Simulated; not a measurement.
# Searching the electronic states of V2O5, part 2 of 2

How much does the result for V2O5 depend on the starting moments? The same cell is run from several starts. V2O5 is taken in the coordinates of a database entry, unrelaxed (space group Pmn2_1), 14 atoms in the cell. Source: COD entry 1011174; the sample's temperature and pressure aren't taken into account.

DFT PBE+U, PAW, plane waves, scalar-relativistic; U − J = 3.25 eV on V d. Earlier steps stand in the parts before.

## 3. Opposed moments +--+, plain SCF

Contents of input.yaml:

```yaml
crystal:
  lattice:
    - [11.48, 0.0, 0.0]
    - [0.0, 4.36, 0.0]
    - [0.0, 0.0, 3.555]
  atoms:
    - { symbol: V, position: [0.146, 0.095, 0.0], spin: 2.0 }
    - { symbol: V, position: [0.354, 0.905, 0.5], spin: -2.0 }
    - { symbol: V, position: [0.854, 0.095, 0.0], spin: -2.0 }
    - { symbol: V, position: [0.646, 0.905, 0.5], spin: 2.0 }
    - { symbol: O, position: [0.0, 0.17, 0.11] }
    - { symbol: O, position: [0.5, 0.83, 0.61] }
    - { symbol: O, position: [0.155, 0.45, 0.92] }
    - { symbol: O, position: [0.345, 0.55, 0.42] }
    - { symbol: O, position: [0.845, 0.45, 0.92] }
    - { symbol: O, position: [0.655, 0.55, 0.42] }
    - { symbol: O, position: [0.195, 0.04, 0.46] }
    - { symbol: O, position: [0.305, 0.96, 0.96] }
    - { symbol: O, position: [0.805, 0.04, 0.46] }
    - { symbol: O, position: [0.695, 0.96, 0.96] }
magnetization:
  spin_polarized: true
hamiltonian:
  xc: pbe
  pseudopotentials: { kind: paw }
  hubbard: { sites: [{ species: V, l: d, u_eff: 3.25 }] }
basis:
  ecutwfc: 420
kpoints:
  mp_grid: { grid: [2, 3, 4] }
scf:
  occupations: { method: fermi_dirac, width: 0.05 }
  lower_state_search: "off"
output:
  forces: true
  stress: true
```

Run with:

```
$ dft run input.yaml --threads 4 --pin off --max-ram 9216MiB --backend cpu --events-out ev --progress --plain --runs-dir out
```

The log of the run, cut to the lines that bear on the results:

```text
[... 14 lines as in an earlier run ...]
Symmetry: 2 space group operations
Space group: Pc (ITA 7), of the structure as read, at distance tolerance 5.6e-5 Å
Magnetic group: BNS 31.125 (UNI 223), of the structure as read, at distance tolerance 5.6e-5 Å
[... 7 lines as in an earlier run ...]
Starting moments: Σ|m| = 8 μB on 4 of 14 sites
Starting magnetic order: altermagnet, d-wave, planar spin-momentum locking; spin-degenerate planes through Γ normal to [0 0 1], [1 0 0] of the run's lattice
[... 2 lines as in an earlier run ...]
SCF iter   1: F=—  HF=-17312.601626 eV  |F-HF|=—  |Δ(HF+E_count)|=         —  Δρ=7.70e-2 (↑7.70e-2 ↓7.70e-2)  dr2=2.36e1  dr2_m=5.65e0  M=-0.000 μB ∫|m|=5.760 μB  β_m=0.30  ethr=3.10e-3  ⟨swp⟩=5.3  Hψ=5980  notcnv=0  defer=72
[...]
[... 1 line as in an earlier run ...]
[...]
spin-set hold released at iteration 9 (site moments contracting): the magnetisation degrees of freedom join the quasi-Newton model from the next iteration; the mixer history was flushed
[...]
SCF iter  22: F=-17311.680496 eV  HF=-17311.680496 eV  |F-HF|=1.73e-9  |Δ(HF+E_count)|=  9.57e-10  Δρ=6.14e-7 (↑6.14e-7 ↓5.07e-7)  dr2=2.24e-9  dr2_m=3.59e-11  M=0.000 μB ∫|m|=0.000 μB  ethr=2.25e-12  ⟨swp⟩=1.0  Hψ=4257  notcnv=0
WARN: the starting moments were not kept: the SCF closed with an absolute magnetisation of 1.8e-5 μB, where they sum to 8 μB in size (4 sites). That is at most 0.1 of that sum. Measured as dr2_m measures the in/out step, that magnetisation stands 5.1e-11 eV from none, at or under the [...]
SCF converged after 22 iterations
Magnetization: 0.0000 μB (56.0000 up, 56.0000 down)
Absolute magnetization: 0.0000 μB (∫|ρ↑−ρ↓|, with the PAW one-centre terms)
Spin contamination: 0.0000 ħ² per cell (⟨S²⟩ above its minimum at these occupations)
[...]
Free energy (F): -17311.680496 eV
[...]
E sigma→0 (E₀):  -17311.680496 eV
Fermi energy:    6.222911 eV
[... 38 lines left out: energy terms, forces, stress ...]
Occupation matrices written to <dir>
```

Run time: 30 s. Hardware: 4 threads of AMD EPYC 7R43 (Zen 3), shared host; peak memory 0.78 GiB.

The run ends in the same state as step 2 (non-magnetic); it took 22 iterations.

## 4. No spin polarisation

input.yaml, as its differences from that of step 3:

```diff
@@ -6,6 +6,6 @@
   atoms:
-    - { symbol: V, position: [0.146, 0.095, 0.0], spin: 2.0 }
-    - { symbol: V, position: [0.354, 0.905, 0.5], spin: -2.0 }
-    - { symbol: V, position: [0.854, 0.095, 0.0], spin: -2.0 }
-    - { symbol: V, position: [0.646, 0.905, 0.5], spin: 2.0 }
+    - { symbol: V, position: [0.146, 0.095, 0.0] }
+    - { symbol: V, position: [0.354, 0.905, 0.5] }
+    - { symbol: V, position: [0.854, 0.095, 0.0] }
+    - { symbol: V, position: [0.646, 0.905, 0.5] }
     - { symbol: O, position: [0.0, 0.17, 0.11] }
@@ -20,4 +20,2 @@
     - { symbol: O, position: [0.695, 0.96, 0.96] }
-magnetization:
-  spin_polarized: true
 hamiltonian:
```

Run with:

```
$ dft run input.yaml --threads 4 --pin off --max-ram 9216MiB --backend cpu --events-out ev --progress --plain --runs-dir out
```

The log of the run, cut to the lines that bear on the results:

```text
[... 13 lines as in an earlier run ...]
Bands: 70, of which v1, the nominal top of the filled ones, is band 56 counted from 1 (55 counted from 0)
[... 8 lines as in an earlier run ...]
[...]
[... 2 lines as in an earlier run ...]
SCF iter   1: F=—  HF=-17315.885825 eV  |F-HF|=—  |Δ(HF+E_count)|=         —  Δρ=9.20e-2  dr2=1.90e1  ethr=3.10e-3  ⟨swp⟩=5.5  Hψ=2879  notcnv=0  defer=4
[...]
SCF iter  14: F=-17311.680496 eV  HF=-17311.680496 eV  |F-HF|=1.45e-8  |Δ(HF+E_count)|=   2.57e-8  Δρ=3.30e-6  dr2=2.20e-8  ethr=8.93e-11  ⟨swp⟩=4.0  Hψ=2437  notcnv=0
[...]
SCF converged after 14 iterations
Free energy (F): -17311.680496 eV
[...]
E sigma→0 (E₀):  -17311.680496 eV
Fermi energy:    6.222919 eV
[... 38 lines left out: energy terms, forces, stress ...]
Occupation matrices written to <dir>
```

It took 9.7 s on 4 threads of AMD EPYC 7R43 (Zen 3), shared host; peak memory 0.65 GiB.

This is the state of step 2 again (non-magnetic), after 14 iterations.

## 5. Spin on, no moments given (the program may seed its own), plain SCF

input.yaml, as its differences from that of step 4:

```diff
@@ -34 +34,7 @@
   stress: true
+  write_density: true
+  write_potential: true
+  elf: true
+  volumetric_format: npy
+magnetization:
+  spin_polarized: true
```

Run with:

```
$ dft run input.yaml --threads 4 --pin off --max-ram 9216MiB --backend cpu --events-out ev --progress --plain --runs-dir out
```

The log of the run, cut to the lines that bear on the results:

```text
[... 2 lines as in an earlier run ...]
band count auto-derived: 76 (N_el = 112.0; filled up to band 56; 70 by the electrons, moments and atoms)
[... 11 lines as in an earlier run ...]
Bands: 76, of which v1, the nominal top of the filled ones, is band 56 counted from 1 (55 counted from 0)
[... 11 lines as in an earlier run ...]
SCF iter   1: F=—  HF=-17316.009821 eV  |F-HF|=—  |Δ(HF+E_count)|=         —  Δρ=4.70e-2 (↑4.70e-2 ↓4.70e-2)  dr2=2.01e1  dr2_m=0.00e0  M=0.000 μB ∫|m|=0.000 μB  β_m=0.30  ethr=3.10e-3  ⟨swp⟩=5.2  Hψ=3102  notcnv=0  defer=27
[...]
[... 1 line as in an earlier run ...]
[...]
SCF iter  20: F=-17311.680496 eV  HF=-17311.680496 eV  |F-HF|=5.82e-8  |Δ(HF+E_count)|=   8.38e-9  Δρ=2.73e-6 (↑2.73e-6 ↓2.73e-6)  dr2=6.27e-8  dr2_m=0.00e0  M=0.000 μB ∫|m|=0.000 μB  ethr=1.74e-12  ⟨swp⟩=5.0  Hψ=4274  notcnv=0
[...]
SCF converged after 20 iterations
an eigenvalue changed by more than its tolerance at an iteration that met the thresholds in force, so the SCF went on 2 times, its first undamped step at iteration 19: the last check found none over its tolerance
Magnetization: 0.0000 μB (56.0000 up, 56.0000 down)
Absolute magnetization: 0.0000 μB (∫|ρ↑−ρ↓|)
Spin contamination: 0.0000 ħ² per cell (⟨S²⟩ above its minimum at these occupations)
[...]
Free energy (F): -17311.680496 eV
[...]
E sigma→0 (E₀):  -17311.680496 eV
Fermi energy:    6.222891 eV
[... 43 lines left out: energy terms, forces, stress, bands ...]
Occupation matrices written to <dir>
```

It took 22 s on 4 threads of AMD EPYC 7R43 (Zen 3), shared host; peak memory 0.79 GiB.

The run ends in the same state as step 2 (non-magnetic); it took 20 iterations.

## 6. Parallel moments scaled by 1.5, plain SCF

input.yaml, as its differences from that of step 5:

```diff
@@ -6,6 +6,6 @@
   atoms:
-    - { symbol: V, position: [0.146, 0.095, 0.0] }
-    - { symbol: V, position: [0.354, 0.905, 0.5] }
-    - { symbol: V, position: [0.854, 0.095, 0.0] }
-    - { symbol: V, position: [0.646, 0.905, 0.5] }
+    - { symbol: V, position: [0.146, 0.095, 0.0], spin: 3.0 }
+    - { symbol: V, position: [0.354, 0.905, 0.5], spin: 3.0 }
+    - { symbol: V, position: [0.854, 0.095, 0.0], spin: 3.0 }
+    - { symbol: V, position: [0.646, 0.905, 0.5], spin: 3.0 }
     - { symbol: O, position: [0.0, 0.17, 0.11] }
@@ -20,2 +20,4 @@
     - { symbol: O, position: [0.695, 0.96, 0.96] }
+magnetization:
+  spin_polarized: true
 hamiltonian:
@@ -34,7 +36 @@
   stress: true
-  write_density: true
-  write_potential: true
-  elf: true
-  volumetric_format: npy
-magnetization:
-  spin_polarized: true
```

Run with:

```
$ dft run input.yaml --threads 4 --pin off --max-ram 9216MiB --backend cpu --events-out ev --progress --plain --runs-dir out
```

The log of the run, cut to the lines that bear on the results:

```text
[... 24 lines as in an earlier run ...]
Starting moments: Σ|m| = 12 μB on 4 of 14 sites
[... 2 lines as in an earlier run ...]
SCF iter   1: F=—  HF=-17309.454892 eV  |F-HF|=—  |Δ(HF+E_count)|=         —  Δρ=1.06e-1 (↑6.76e-2 ↓1.06e-1)  dr2=4.11e1  dr2_m=6.42e0  M=2.828 μB ∫|m|=9.304 μB  β_m=0.30  ethr=3.10e-3  ⟨swp⟩=5.9  Hψ=6316  notcnv=0  defer=18
[...]
[... 1 line as in an earlier run ...]
[...]
[... 1 line as in an earlier run ...]
spin-set hold released at iteration 2 (the charge has settled, or the pull on large starting moments outlasts its swing): the magnetisation degrees of freedom join the quasi-Newton model from the next iteration; the mixer history was flushed
[...]
SCF iter  17: F=-17311.680496 eV  HF=-17311.680496 eV  |F-HF|=4.84e-10  |Δ(HF+E_count)|=   2.75e-9  Δρ=4.45e-7 (↑4.45e-7 ↓4.18e-7)  dr2=1.16e-9  dr2_m=5.75e-11  M=-0.000 μB ∫|m|=0.000 μB  ethr=1.60e-11  ⟨swp⟩=1.0  Hψ=4385  notcnv=0
WARN: the starting moments were not kept: the SCF closed with an absolute magnetisation of 2.0e-5 μB, where they sum to 12 μB in size (4 sites). That is at most 0.1 of that sum. Measured as dr2_m measures the in/out step, that magnetisation stands 4.5e-11 eV from none, at or under the [...]
SCF converged after 17 iterations
Magnetization: -0.0000 μB (56.0000 up, 56.0000 down)
Absolute magnetization: 0.0000 μB (∫|ρ↑−ρ↓|, with the PAW one-centre terms)
Spin contamination: 0.0000 ħ² per cell (⟨S²⟩ above its minimum at these occupations)
[...]
Free energy (F): -17311.680496 eV
[...]
E sigma→0 (E₀):  -17311.680496 eV
Fermi energy:    6.222908 eV
[... 38 lines left out: energy terms, forces, stress ...]
Occupation matrices written to <dir>
```

Run time: 21 s. Hardware: 4 threads of AMD EPYC 7R43 (Zen 3), shared host; peak memory 0.77 GiB.

This is the state of step 2 again (non-magnetic), after 17 iterations.

## 7. The runs side by side

```tsv
step	iterations	state	moments of V1 V2 V3 V4 (μB)	total (μB)	gap (eV)	pressure (GPa)	above lowest (meV/atom)
2	21	1	0.00 0.00 0.00 0.00	0.00	1.89	17.6	0.0
3	22	1	0.00 0.00 0.00 0.00	0.00	1.89	17.6	0.0
4	14	1	0.00 0.00 0.00 0.00	0.00	1.89	17.6	0.0
5	20	1	0.00 0.00 0.00 0.00	0.00	1.89	17.6	0.0
6	17	1	0.00 0.00 0.00 0.00	0.00	1.89	17.6	0.0
```

States are numbered from the lowest. Starts by step: 2 parallel moments, plain SCF; 3 opposed moments +--+, plain SCF; 4 no spin polarisation; 5 spin on, no moments given (the program may seed its own), plain SCF; 6 parallel moments scaled by 1.5, plain SCF.

The 5 runs of this session took 2 min in all, from 9.7 s to 38 s each.

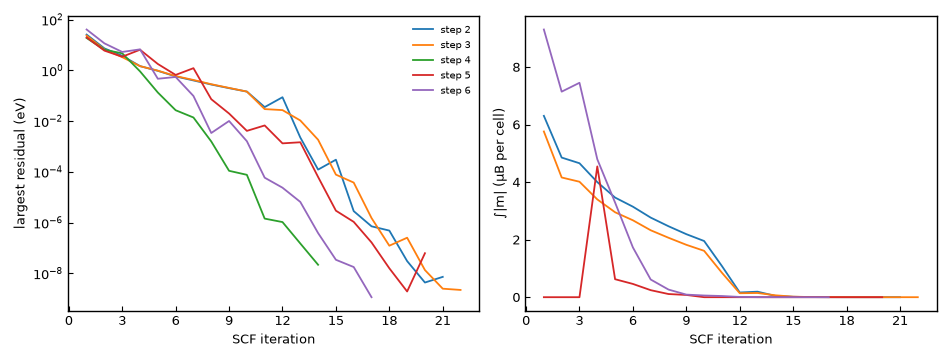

Residual and absolute moment along the iterations.

## 8. Summary of results

This closing draws on all 2 parts.

| quantity | value |
| --- | --- |
| distinct states | 1 from 5 converged runs |
| lowest state | non-magnetic |
| total moment | 0.00 μB per cell |
| gap on the k-mesh | 1.89 eV |
| pressure | 17.6 GPa |
| largest force | 3.706 eV/Å |

What this shows: Distinct end states: 1, from 5 converged runs. Spin polarisation gains nothing here: every starting moment dies out. These are lowest states among those tried, not proven ground states. Forces or pressure are large in this cell, so the entry is far from the computed equilibrium and may be faulty or of a sample under other conditions, or the chosen U doesn't suit it.
